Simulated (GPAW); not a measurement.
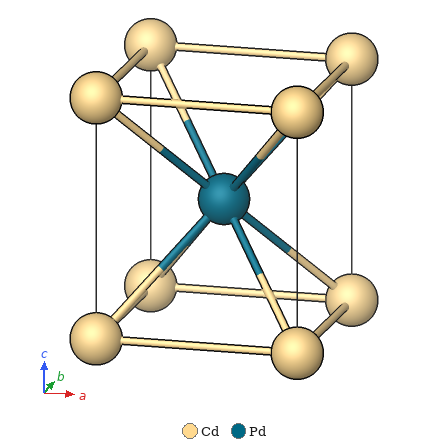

System: CdPd, space group P4/mmm (No. 123). The picture shows the conventional cell.

Input of the run:
```
from ase import Atoms
from ase.eos import EquationOfState
from ase.io import Trajectory
from ase.units import GPa
from gpaw import GPAW, PW

atoms = Atoms(['Cd', 'Pd'],
              cell=[[3.0276, 0.0, 0.0],
                    [0.0, 3.0276, 0.0],
                    [0.0, 0.0, 3.631]],
              scaled_positions=[[0.0, 0.0, 0.0],
                                [0.5, 0.5, 0.5]],
              pbc=True)

traj = Trajectory('eos.traj', 'w')
volumes, energies = [], []
for x in [0.94, 0.96, 0.98, 1.0, 1.02, 1.04, 1.06]:
    a = atoms.copy()
    a.set_cell(atoms.cell * x**(1 / 3), scale_atoms=True)
    calc = GPAW(mode=PW(600),
                xc='PBE',
                kpts={'size': (9, 9, 7), 'gamma': True},
                occupations={'name': 'fermi-dirac', 'width': 0.05},
                nbands=25,
                convergence={'density': 1e-05, 'energy': 1e-05},
                maxiter=150,
                txt=f'eos-{x:.2f}.txt')
    a.calc = calc
    energies.append(a.get_potential_energy(force_consistent=True))
    volumes.append(a.get_volume())
    p = -a.get_stress()[:3].mean() / GPa
    calc.write(f'eos-{x:.2f}.gpw')
    traj.write(a)
    print(f'{x:.2f} {volumes[-1]:10.4f} A^3 {energies[-1]:14.6f} eV {p:9.3f} GPa', flush=True)

v0, e0, B = EquationOfState(volumes, energies, eos='birchmurnaghan').fit()
print(f'V0 = {v0:.4f} A^3, E0 = {e0:.6f} eV, B0 = {B / GPa:.2f} GPa')
```

Command:
```bash
OMP_NUM_THREADS=1 python run.py
```

Method: PAW DFT in plane waves, on a grid or in atomic orbitals, no spin polarisation; energies at scaled volumes of the given cell, shape and fractions fixed, counted from the fit's minimum, third-order Birch-Murnaghan fit (GPAW 26.7.0). Level: PBE.

```tsv
setting	value
k mesh	9×9×7
occupations	Fermi–Dirac
smearing width	0.05 eV
potentials	GPAW PAW data sets (gpaw data 1.2.1)
wave cutoff	600 eV
program settings	basis pw
```

What does the calculation give for the energy and pressure against volume? The volume takes the values 15.64, 15.98, 16.31, 16.64, 16.97, 17.31, 17.64 Å³/atom.

A third-order Birch–Murnaghan fit gives V0 = 17.42 Å³/atom, B0 = 113 GPa and B′ = 5.4. The energy is 80.59 meV/atom at volume 15.64 Å³/atom and 0.95 meV/atom at 17.64 Å³/atom; the lowest computed point is at volume 17.31 Å³/atom (0.26 meV/atom), in a single well. The pressure falls from 16.27 GPa at volume 15.64 Å³/atom to −1.39 GPa at 17.64 Å³/atom, and changes sign near 17.42 Å³/atom.

```tsv
volume (Å³/atom)	energy (meV/atom)	pressure (GPa)
15.64	80.59	16.27
15.98	50.89	12.36
16.31	28.84	8.90
16.64	13.55	5.83
16.97	4.26	3.12
17.31	0.26	0.73
17.64	0.95	-1.39
```

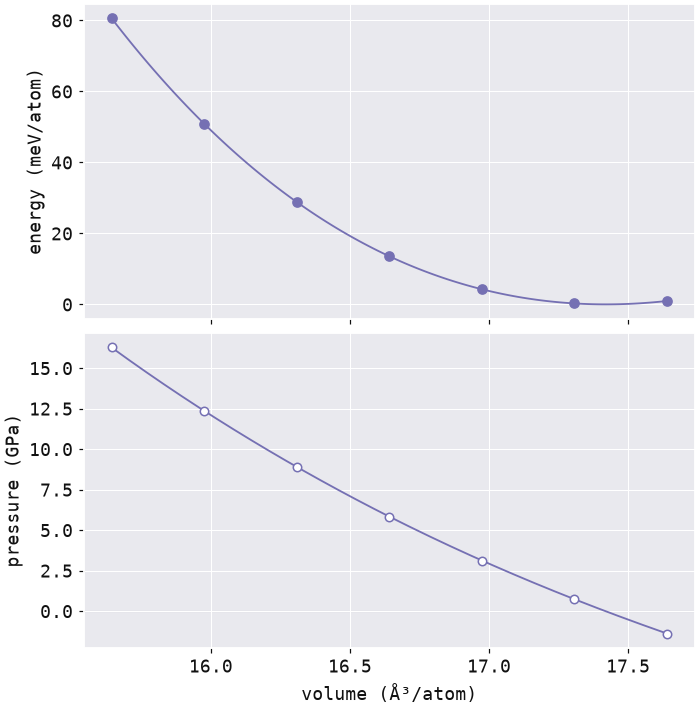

Limits of the calculation: shape and atomic fractions are frozen while scaling, which makes layered, chain and framework solids too stiff.

Timing: the PBE equation of state behind this (2 atoms in its input) needed 3.8 min on one thread of Arm Neoverse V1. The host was shared with other jobs, which can slow a run.
